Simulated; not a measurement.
## ZnO (P6_3mc): V_Zn-H2, q = +1

Wanted: the geometry of V_Zn-H2 at charge +1 in ZnO (P6_3mc), and the states that it brings. We take a cell of 72 host atoms with 1 Zn taken out and 2 H put in.

Method: plane-wave PAW DFT, r2SCAN; relaxation and single points of a defect supercell at fixed charge in a uniform background.

**1. The structure**

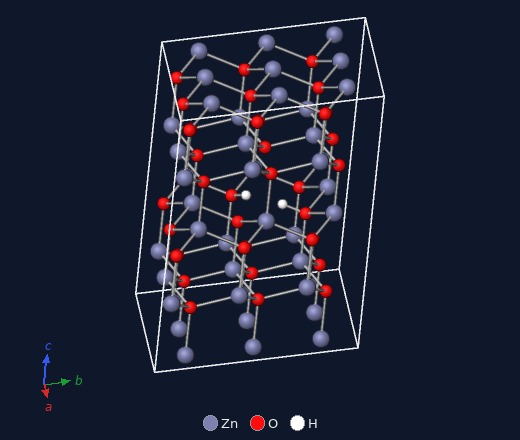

Start, viewed slightly off an axis; zinc blue, oxygen red, hydrogen white. Some periodic images of atoms are drawn too.

The cell holds 73 atoms: 35 Zn, 36 O and 2 H. Its edges and angles: a = 9.705 Å, b = 9.705 Å, c = 10.424 Å, α = 90.0°, β = 90.0°, γ = 120.0°. It derives from ZnO (space group P6_3mc). Nearest the centre at fractional (0.444, 0.556, 0.500): H73 at 0.97 Å, H72 at 0.97 Å, O11 at 1.97 Å, O42 at 1.97 Å, O35 at 1.97 Å, O39 at 1.98 Å, Zn40 at 3.21 Å, Zn9 at 3.21 Å. The cell carries charge +1.

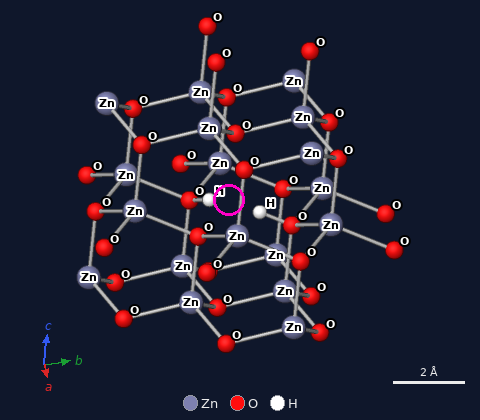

The atoms within 5 Å of the centre. A ring marks the centre wherever it is empty.

Known beforehand: the electronic dielectric constant, (5.30, 5.30, 5.34), and the static one, (10.07, 10.07, 10.93), from a response run on this crystal (DFPT, PBEsol) at that run's own cell.

The cell's shortest repeat is 9.7 Å.

The total moment is held at 1 μB.

**2. Relaxation, r2SCAN**

Each atom starts 0.05 Å or so off its site in a random direction: a symmetric start keeps its symmetry, and would miss off-centre moves and Jahn–Teller distortions. Forces are taken at one point at (¼, ¼, ¼). The cell holds 1 electron fewer than the neutral one, with a uniform background that keeps it neutral on the whole. The electron count is odd, so at least one spin is unpaired; this run locks the moment at 1 μB.

qp1_M1.relax/input.yaml

```yaml
crystal:
  lattice:
    - [9.70468648, 0.0, 0.0]
    - [-4.85234324, 8.40450503, 0.0]
    - [0.0, 0.0, 10.424417]
  atoms:
    - { symbol: Zn, position: [0.22222222, 0.11111111, 0.25020876] }
    - { symbol: Zn, position: [0.11111111, 0.22222222, 0.00020876] }
    - { symbol: O, position: [0.22222222, 0.11111111, 0.43994624] }
    - { symbol: O, position: [0.11111111, 0.22222222, 0.18994624] }
    - { symbol: Zn, position: [0.22222222, 0.11111111, 0.75020876] }
    - { symbol: Zn, position: [0.11111111, 0.22222222, 0.50020876] }
    - { symbol: O, position: [0.22222222, 0.11111111, 0.93994624] }
    - { symbol: O, position: [0.11111111, 0.22222222, 0.68994624] }
    - { symbol: Zn, position: [0.22222222, 0.44444444, 0.25020876] }
    - { symbol: Zn, position: [0.11111111, 0.55555556, 0.00020876] }
    - { symbol: O, position: [0.22222222, 0.44444444, 0.43994624] }
    - { symbol: O, position: [0.11111111, 0.55555556, 0.18994624] }
    - { symbol: Zn, position: [0.22222222, 0.44444444, 0.75020876] }
    - { symbol: Zn, position: [0.11111111, 0.55555556, 0.50020876] }
    - { symbol: O, position: [0.22222222, 0.44444444, 0.93994624] }
    - { symbol: O, position: [0.11111111, 0.55555556, 0.68994624] }
    - { symbol: Zn, position: [0.22222222, 0.77777778, 0.25020876] }
    - { symbol: Zn, position: [0.11111111, 0.88888889, 0.00020876] }
    - { symbol: O, position: [0.22222222, 0.77777778, 0.43994624] }
    - { symbol: O, position: [0.11111111, 0.88888889, 0.18994624] }
    - { symbol: Zn, position: [0.22222222, 0.77777778, 0.75020876] }
    - { symbol: Zn, position: [0.11111111, 0.88888889, 0.50020876] }
    - { symbol: O, position: [0.22222222, 0.77777778, 0.93994624] }
    - { symbol: O, position: [0.11111111, 0.88888889, 0.68994624] }
    - { symbol: Zn, position: [0.55555556, 0.11111111, 0.25020876] }
    - { symbol: Zn, position: [0.44444444, 0.22222222, 0.00020876] }
    - { symbol: O, position: [0.55555556, 0.11111111, 0.43994624] }
    - { symbol: O, position: [0.44444444, 0.22222222, 0.18994624] }
    - { symbol: Zn, position: [0.55555556, 0.11111111, 0.75020876] }
    - { symbol: Zn, position: [0.44444444, 0.22222222, 0.50020876] }
    - { symbol: O, position: [0.55555556, 0.11111111, 0.93994624] }
    - { symbol: O, position: [0.44444444, 0.22222222, 0.68994624] }
    - { symbol: Zn, position: [0.55555556, 0.44444444, 0.25020876] }
    - { symbol: Zn, position: [0.44444444, 0.55555556, 0.00020876] }
    - { symbol: O, position: [0.55555556, 0.44444444, 0.43994624] }
    - { symbol: O, position: [0.44444444, 0.55555556, 0.18994624] }
    - { symbol: Zn, position: [0.55555556, 0.44444444, 0.75020876] }
    - { symbol: O, position: [0.55555556, 0.44444444, 0.93994624] }
    - { symbol: O, position: [0.44444444, 0.55555556, 0.68994624] }
    - { symbol: Zn, position: [0.55555556, 0.77777778, 0.25020876] }
    - { symbol: Zn, position: [0.44444444, 0.88888889, 0.00020876] }
    - { symbol: O, position: [0.55555556, 0.77777778, 0.43994624] }
    - { symbol: O, position: [0.44444444, 0.88888889, 0.18994624] }
    - { symbol: Zn, position: [0.55555556, 0.77777778, 0.75020876] }
    - { symbol: Zn, position: [0.44444444, 0.88888889, 0.50020876] }
    - { symbol: O, position: [0.55555556, 0.77777778, 0.93994624] }
    - { symbol: O, position: [0.44444444, 0.88888889, 0.68994624] }
    - { symbol: Zn, position: [0.88888889, 0.11111111, 0.25020876] }
    - { symbol: Zn, position: [0.77777778, 0.22222222, 0.00020876] }
    - { symbol: O, position: [0.88888889, 0.11111111, 0.43994624] }
    - { symbol: O, position: [0.77777778, 0.22222222, 0.18994624] }
    - { symbol: Zn, position: [0.88888889, 0.11111111, 0.75020876] }
    - { symbol: Zn, position: [0.77777778, 0.22222222, 0.50020876] }
    - { symbol: O, position: [0.88888889, 0.11111111, 0.93994624] }
    - { symbol: O, position: [0.77777778, 0.22222222, 0.68994624] }
    - { symbol: Zn, position: [0.88888889, 0.44444444, 0.25020876] }
    - { symbol: Zn, position: [0.77777778, 0.55555556, 0.00020876] }
    - { symbol: O, position: [0.88888889, 0.44444444, 0.43994624] }
    - { symbol: O, position: [0.77777778, 0.55555556, 0.18994624] }
    - { symbol: Zn, position: [0.88888889, 0.44444444, 0.75020876] }
    - { symbol: Zn, position: [0.77777778, 0.55555556, 0.50020876] }
    - { symbol: O, position: [0.88888889, 0.44444444, 0.93994624] }
    - { symbol: O, position: [0.77777778, 0.55555556, 0.68994624] }
    - { symbol: Zn, position: [0.88888889, 0.77777778, 0.25020876] }
    - { symbol: Zn, position: [0.77777778, 0.88888889, 0.00020876] }
    - { symbol: O, position: [0.88888889, 0.77777778, 0.43994624] }
    - { symbol: O, position: [0.77777778, 0.88888889, 0.18994624] }
    - { symbol: Zn, position: [0.88888889, 0.77777778, 0.75020876] }
    - { symbol: Zn, position: [0.77777778, 0.88888889, 0.50020876] }
    - { symbol: O, position: [0.88888889, 0.77777778, 0.93994624] }
    - { symbol: O, position: [0.77777778, 0.88888889, 0.68994624] }
    - { symbol: H, position: [0.499234, 0.665134, 0.470494] }
    - { symbol: H, position: [0.334866, 0.500766, 0.470494] }
  host:
    repeats: [3, 3, 2]
    atoms:
      - { symbol: Zn, position: [0.66666667, 0.33333333, 0.50041752] }
      - { symbol: Zn, position: [0.33333333, 0.66666667, 0.00041752] }
      - { symbol: O, position: [0.66666667, 0.33333333, 0.87989248] }
      - { symbol: O, position: [0.33333333, 0.66666667, 0.37989248] }
total_charge: 1
basis:
  ecutwfc: 500
  xc_grid: 2
hamiltonian:
  xc: r2scan
  pseudopotentials: { kind: paw, paw: { folder: soft_1 } }
kpoints:
  mp_grid: { grid: [1, 1, 1], shift: [0.25, 0.25, 0.25] }
magnetization:
  spin_polarized: true
  initial_magnetization: 1
  spin_locking: { lock_magnetization: hard }
scf:
  occupations: { method: fixed }
  max_iter: 100
output:
  forces: true
  charged_corrections:
    epsilon: [5.3, 5.3, 5.34]
    static_epsilon: [10.07, 10.07, 10.93]
    defect_position: [0.444444, 0.555556, 0.500209]
relax:
  f_tol: 0.02
  max_steps: 80
  random_displacement: { amplitude: 0.05, seed: 3408 }
checkpoint:
  write: "../qp1_M1.relax.run"
  compress: false
  write_wavefunctions: true
  write_every: 100000
```

Command:

```sh
$ dft run input.yaml --threads 8 --pin off --max-ram 15073MiB --backend cpu --events-out ev --progress --plain --runs-dir out
```

Numbers of over 12 decimals in the logs are rounded to 6 here.

The program printed:

```text
[... repeated set-up lines and file paths are left out, and long positions are rounded to six places ...]
Warning: This run holds its total moment fixed (magnetization.spin_locking.lock_magnetization: hard) and mixes its density by anderson or broyden (scf.mixing.algorithm, typed or taken by auto). [...]
Engine: dft, aarch64-unknown-linux-gnu
Pseudopotentials: kind: paw
Pseudopotential: Zn, paw, valence charge 12, recommended cutoff 500 eV (meta_gga), soft_1/Zn.paw
Pseudopotential: O, paw, valence charge 6, recommended cutoff 500 eV (meta_gga), soft_1/O.paw
Pseudopotential: H, paw, valence charge 1, recommended cutoff 500 eV (meta_gga), soft_1/H.paw
Functional definition: r2SCAN
  parameter k0 = 0.174
  parameter k1 = 0.065
  parameter a1 = 4.9479
  exchange = r2scan_x(k0 = k0, k1 = k1, a1 = a1)
  correlation = r2scan_c
Crystal: 73 atoms, lattice volume = 850.248 Å³
Basis set: ecut = 500 eV, 21561 PW (Γ), exchange–correlation on 144×144×160 points (8 copies of the dense FFT grid, shifted against one another)
Bands: 392, of which v1, the nominal top of the filled ones, is band 319 counted from 1 (318 counted from 0)
Symmetry: 1 space group operations
k-points: 1
Non-local potential: Zn, projectors of the file, l = 0: 2, l = 1: 2, l = 2: 3, l = 3: 1
Non-local potential: O, projectors of the file, l = 0: 2, l = 1: 2, l = 2: 1
Non-local potential: H, projectors of the file, l = 0: 2, l = 1: 1
PAW form: soft (Blöchl's): semilocal exchange-correlation on the pseudo side does not see the compensation charge
PAW frozen core: Zn, regenerated for the run's functional (the file was generated under x = pbe(κ = 0.804, μ = 0.219515), c = pbe(β = 0.066725))
PAW frozen core: O, regenerated for the run's functional (the file was generated under x = pbe(κ = 0.804, μ = 0.219515), c = pbe(β = 0.066725))
PAW one-centre angular grid: Zn, 590 points (default); XC on 160 Gauss nodes
PAW one-centre angular grid: O, 302 points (default); XC on 160 Gauss nodes
PAW one-centre angular grid: H, 302 points (default); XC on 160 Gauss nodes
Initial density: superposition of atomic densities (chi_scale 0.1, normalization cell, long waves kept (reshape's long-wave potential 0.37 eV rms))
Starting moments: Σ|m| = 1 μB on 73 of 73 sites
Initial wavefunctions: pseudopotential atomic-orbital guess
Functional: x = r2scan, c = r2scan; τ floored in thin density (d = 2e-4 eV/Å³)
SCF iter   1: F=—  HF=-136952.244888 eV  |F-HF|=—  |Δ(HF+E_count)|=         —  Δρ=6.93e-2 (↑6.54e-2 ↓6.93e-2)  dr2=8.88e1  dr2_τ=4.48e-1  dr2_m=4.96e-1  M=1.000 μB ∫|m|=1.086 μB  β_m=1.20  ethr=3.10e-3  ⟨swp⟩=5.0  Hψ=2847  notcnv=0  defer=138
preconditioner: auto → Resta (q_TF=auto, 2.600 Å⁻¹)  ε∞=5.6  [insulator: Δε(μ)=0.344 eV  Ē_g=15.052 eV  n_scr=242 (ndim 8)  ℏωp=32.1 eV  f_vac=0.001  ε∞_Penn≈5.6]
spin=Collinear: Resta preconditioning applied to the charge; magnetization (m = ρ↑ − ρ↓) channel mixes plain (no charge-response kernel on spin).
SCF iter   2: F=—  HF=-136932.530428 eV  |F-HF|=—  |Δ(HF+E_count)|=    1.97e1  Δρ=3.57e-2 (↑3.57e-2 ↓3.52e-2)  dr2=3.00e1  dr2_τ=9.78e-2  dr2_m=9.88e-3  M=1.000 μB ∫|m|=1.184 μB  β_m=1.20  ethr=3.10e-3  ⟨swp⟩=2.0  Hψ=1438  notcnv=0  defer=139  κ⁻¹=1.0e0(r=1)
SCF iter   3: F=—  HF=-136928.173503 eV  |F-HF|=—  |Δ(HF+E_count)|=    4.36e0  Δρ=1.62e-2 (↑9.53e-3 ↓1.62e-2)  dr2=5.22e0  dr2_τ=6.59e-2  dr2_m=3.55e-1  M=1.000 μB ∫|m|=1.273 μB  β_m=1.20  ethr=3.10e-3  ⟨swp⟩=2.0  Hψ=1413  notcnv=0  defer=141  κ⁻¹=5.0e-2(r=2)
SCF iter   4: F=—  HF=-136927.826586 eV  |F-HF|=—  |Δ(HF+E_count)|=   3.47e-1  Δρ=1.08e-2 (↑7.85e-3 ↓1.08e-2)  dr2=3.42e0  dr2_τ=2.05e-2  dr2_m=5.68e-2  M=1.000 μB ∫|m|=1.255 μB  β_m=1.20  ethr=8.19e-4  ⟨swp⟩=2.0  Hψ=1444  notcnv=0  defer=142  κ⁻¹=1.1e-2(r=3)
SCF iter   5: F=—  HF=-136927.768726 eV  |F-HF|=—  |Δ(HF+E_count)|=   5.79e-2  Δρ=1.10e-2 (↑5.04e-3 ↓1.10e-2)  dr2=1.64e0  dr2_τ=3.27e-2  dr2_m=1.85e-1  M=1.000 μB ∫|m|=1.269 μB  β_m=1.20  ethr=5.37e-4  ⟨swp⟩=3.0  Hψ=1226  notcnv=0  defer=142  κ⁻¹=3.4e-3(r=4)
SCF iter   6: F=—  HF=-136927.846614 eV  |F-HF|=—  |Δ(HF+E_count)|=   7.79e-2  Δρ=5.25e-3 (↑3.81e-3 ↓5.25e-3)  dr2=4.58e-1  dr2_τ=5.98e-3  dr2_m=2.51e-2  M=1.000 μB ∫|m|=1.240 μB  β_m=1.20  ethr=2.57e-4  ⟨swp⟩=2.0  Hψ=1425  notcnv=0  defer=143  κ⁻¹=3.0e-3(r=5)
SCF iter   7: F=—  HF=-136928.011799 eV  |F-HF|=—  |Δ(HF+E_count)|=   1.65e-1  Δρ=2.73e-3 (↑2.59e-3 ↓2.73e-3)  dr2=1.56e-1  dr2_τ=1.30e-3  dr2_m=3.65e-3  M=1.000 μB ∫|m|=1.245 μB  β_m=1.20  ethr=7.19e-5  ⟨swp⟩=2.5  Hψ=1224  notcnv=0  defer=143  κ⁻¹=8.6e-4(r=6)
SCF iter   8: F=—  HF=-136928.025872 eV  |F-HF|=—  |Δ(HF+E_count)|=   1.41e-2  Δρ=2.06e-3 (↑1.22e-3 ↓2.06e-3)  dr2=6.32e-2  dr2_τ=1.09e-3  dr2_m=6.63e-3  M=1.000 μB ∫|m|=1.241 μB  β_m=1.20  ethr=2.45e-5  ⟨swp⟩=2.0  Hψ=1424  notcnv=0  defer=143  κ⁻¹=4.8e-4(r=7)
SCF iter   9: F=—  HF=-136928.023751 eV  |F-HF|=—  |Δ(HF+E_count)|=   2.12e-3  Δρ=1.07e-3 (↑9.28e-4 ↓1.07e-3)  dr2=2.41e-2  dr2_τ=2.40e-4  dr2_m=7.37e-4  M=1.000 μB ∫|m|=1.243 μB  β_m=1.20  ethr=9.92e-6  ⟨swp⟩=2.0  Hψ=1223  notcnv=0  defer=143  κ⁻¹=1.7e-4(r=8)
[...]
relax step   5: F+E_penalty+E_count = -136929.85113672 eV  Δ(F+E_penalty+E_count) = -2.360e-3 eV  max|allowed force component| = 1.739e-2 eV/Å  Δτ_max = 0.0197 Å  (12 SCF iters, accepted)
NSCF: frozen V_eff on 1 k-points
the band table was solved once a step of the walk had ended and its energy, with any forces and stress, was formed, with the checks that follow a solve (3066 applications of the Hamiltonian). They found nothing against the state; [...]
iter 1 solved again at ethr=1.91e-12 eV; its pass at ethr=3.10e-3 eV (dr2=1.22e-8 eV) is discarded
SCF iter   1: F=—  HF=-136929.851137 eV  |F-HF|=—  |Δ(HF+E_count)|=         —  Δρ=6.66e-7 (↑6.66e-7 ↓6.40e-7)  dr2=1.22e-8  dr2_τ=1.15e-10  dr2_m=1.31e-10  M=1.000 μB ∫|m|=1.238 μB  β_m=1.20  ethr=1.91e-12  ⟨swp⟩=2.0  Hψ=2771  notcnv=0
SCF iter   2: F=-136929.851137 eV  HF=-136929.851137 eV  |F-HF|=3.78e-10  |Δ(HF+E_count)|=  6.98e-10  Δρ=4.69e-7 (↑4.62e-7 ↓4.69e-7)  dr2=7.26e-9  dr2_τ=5.14e-11  dr2_m=7.99e-12  M=1.000 μB ∫|m|=1.238 μB  ethr=1.91e-12  ⟨swp⟩=2.5  Hψ=1430  notcnv=0
SCF 6 converged in 2 iterations: F = -136929.851137 eV  dr2 = 7.26e-9
NSCF: frozen V_eff on 1 k-points
the band table was solved once a step of the walk had ended and its energy, with any forces and stress, was formed, with the checks that follow a solve (2222 applications of the Hamiltonian). They found nothing against the state; [...]
SCF converged after 2 iterations
Stability not checked: this state was not tested for a lower state beside it, because the mixer in use, unlike msr1, does not test its closes by its own steps (another_mixer; see scf.mixing.algorithm and scf.lower_state_search)
Magnetization: 1.0000 μB (319.0000 up, 318.0000 down)
Absolute magnetization: 1.2420 μB (∫|ρ↑−ρ↓|, with the PAW one-centre terms)
Spin contamination: 0.0017 ħ² per cell (⟨S²⟩ above its minimum at these occupations)
Per-site moments (μB) at R_I (Å): [(0.00337634, 0.811533), (0.00682662, 0.810166), (0.00756102, 0.802851), [... 70 left out ...]
Free energy (F): -136929.851137 eV
Harris-Foulkes:  -136929.851137 eV  (|F-HF|=3.78e-10)
Internal energy: -136929.851137 eV  (E = F + TS)
E sigma→0 (E₀):  -136929.851137 eV
Fermi energy:    6.447530 (↑ 6.434198, ↓ 6.447530) eV
--- Per-component energies (eV) ---
  E_band       = 662.941203
  E_kinetic    = 11201.562110
  E_local      = -79351.257613  (includes V_loc(G=0)·N_el)
  E_nonlocal   = 30967.919162
  E_hartree    = 29988.415111
  E_xc         = -4982.725013
  E_vxc        = -5446.789370  (∫ρ·V_xc dr)
  E_paw        = -73076.518089  (= ΣΔE_a)
  E_vpaw       = -17007.559419  (= ΣTr[D̂ρ^β])
  E_aug_tail   = 0.011583  (compensation charges beyond the density's cutoff)
  E_vtau       = 322.223960  (kinetic-family band-sum trace: ∫τ·v_τ [+ j·A + Jᵃ·Aᵃ] dr)
  E_ewald      = -51669.716918
  E_core_change = -7.541471  (= ΣΔE_core)
  E_smearing   = -0.000000  (= −TS)
  E_closure    = -0.000000  (closes the sum)
  E_deformation_potential = 13.925271  (in the stress; not in F)
  Σ components = -136929.851137   (vs F -136929.851137, Δ=0.00e0)
--- Forces (eV/Å), atoms counted from 1 ---
  atom   1  Zn     0.00156121    -0.00433359    -0.00222556
  atom   2  Zn    -0.00084219    -0.00125915     0.00019130
  [... 6 atoms left out ...]
  atom   9  Zn     0.00095277    -0.00096289    -0.00879569
  [... 1 atom left out ...]
  atom  11  O      0.00747860     0.00906160     0.00291638
  [... 1 atom left out ...]
  atom  13  Zn    -0.00259677     0.00119171    -0.00058939
  [... 21 atoms left out ...]
  atom  35  O      0.00469753    -0.00272700     0.00334552
  [... 3 atoms left out ...]
  atom  39  O     -0.00630852    -0.00027264    -0.00291138
  atom  40  Zn    -0.00139423     0.01019273    -0.01087651
  [... 1 atom left out ...]
  atom  42  O     -0.00162212    -0.01213705     0.00896934
  [... 1 atom left out ...]
  atom  44  Zn    -0.00105010     0.00280858     0.00253826
  [... 27 atoms left out ...]
  atom  72  H     -0.00104097     0.00542405     0.00132389
  atom  73  H     -0.00033165     0.00770621     0.00223214
  max |Σ_I F_I| component: 1.43e-2 eV/Å
--- Charged-cell corrections in eV (Makov–Payne, q = +1.000 e, ε = [10.070, 10.070, 10.930]) ---
  F (periodic)     = -136929.851137  (uncorrected; the corrections below are reported, never added to it)
  E_corr1          = +0.209311  (monopole, q²α_M/2ε̄L, of the cell on which ε is isotropic)
  F Makov-Payne    = -136929.641825  (F + E_corr1; no measured alignment; for a localised charge, not one spread in a band: unchecked)
  no potential alignment in this run, which stands beside a crystal: run the host's input off dft write-host-input, and read the two finished runs by dft place-levels (neither reads a slab, a wire or a sheet, whose cell leaves a vacuum)
--- Band table (eV) ---
  k-point 0 ↑: bands = ["-14.0323", "-13.9085", "-12.3022", "-12.1951", [... 384 left out ...] "17.6055", "17.6251", "17.6563", "17.7056"]
  k-point 0 ↓: bands = ["-14.0260", "-13.9024", "-12.2709", "-12.1614", [... 384 left out ...] "17.6072", "17.6265", "17.6598", "17.7096"]
--- Relaxed structure (5 steps of the walk, 5 accepted, 0 SCFs on fresh bases) ---
  F+E_penalty+E_count = -136929.85113672 eV   max|allowed force component| = 1.739e-2 eV/Å
  atoms:
    - { symbol: Zn, position: [0.222891, 0.110571, 0.249398] }
    - { symbol: Zn, position: [0.111113, 0.222314, -0.000823] }
    [... 6 atoms left out ...]
    - { symbol: Zn, position: [0.224156, 0.444029, 0.243095] }
    [... 1 atom left out ...]
    - { symbol: O, position: [0.216703, 0.438738, 0.439669] }
    [... 1 atom left out ...]
    - { symbol: Zn, position: [0.225139, 0.445839, 0.747408] }
    [... 21 atoms left out ...]
    - { symbol: O, position: [0.556165, 0.444686, 0.437072] }
    [... 3 atoms left out ...]
    - { symbol: O, position: [0.440903, 0.558088, 0.685480] }
    - { symbol: Zn, position: [0.555883, 0.775896, 0.242638] }
    [... 1 atom left out ...]
    - { symbol: O, position: [0.561213, 0.783302, 0.439201] }
    [... 1 atom left out ...]
    - { symbol: Zn, position: [0.553693, 0.774316, 0.747293] }
    [... 27 atoms left out ...]
    - { symbol: H, position: [0.521048, 0.678580, 0.477582] }
    - { symbol: H, position: [0.321074, 0.478673, 0.478695] }
```

Elapsed: 4.4 min, on 8 threads of Arm Neoverse V2, shared host; peak memory 5.1 GiB.

[end of part 1 of 2]

[Logs are printed without paths, hosts, clocks, repeated set-up lines and the standing remarks that a program may print on its own settings, such as how far it seeks lower states.]

[Hosts, paths, dates, database ids (printed as entryN), source tags and the programs' standing remarks are cut or masked in the printed files.]

[A defect's name tells the site on which it was built; relaxed atoms can leave that site.]

[For some hosts the program warned that the k-mesh of the response run may be too coarse for force constants and the static dielectric constant; such warnings are not shown here.]
